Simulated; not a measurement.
# BaFe₂S₄: which moments are parallel?

BaFe₂S₄ (space group I4/m, No. 87). Collinear spins, PBEsol+U. Red arrows stand for moments up, blue ones for moments down; the arrows' direction in space is only a way to draw them. Other atoms are drawn small. Thin lines mark a cell that repeats in the calculation.

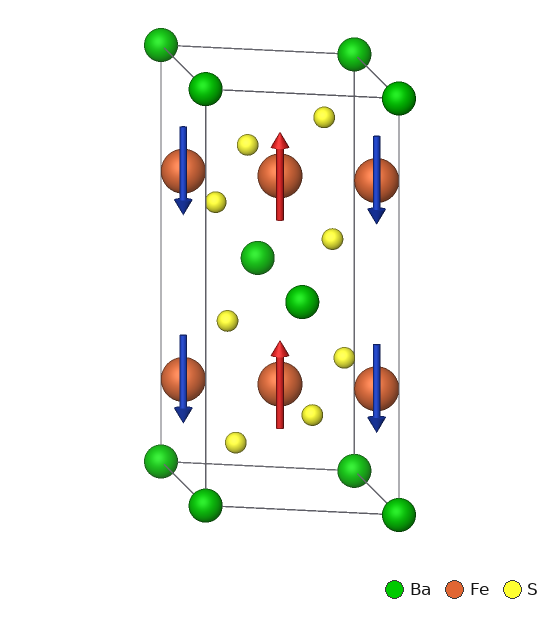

The Fe atoms carry 2.97 μB each, as the program attributes them to the atoms. Counted once each, as many moments point up as down, so the order is antiferromagnetic; the picture shows some atoms more than once. Seen from any one Fe atom, both Fe at 2.54 Å are antiparallel; both Fe at 5.09 Å are parallel; of the 4 Fe at 5.41 Å, 2 are parallel and 2 antiparallel. Whether this order is the lowest in energy takes runs of other orders to tell.

Run time: 39 s on 4 threads of Arm Neoverse V2, shared host (SCF, PBEsol+U, spin-polarised, BaFe2S4, 14 atoms, k-mesh 6×6×3, cutoff 420 eV).
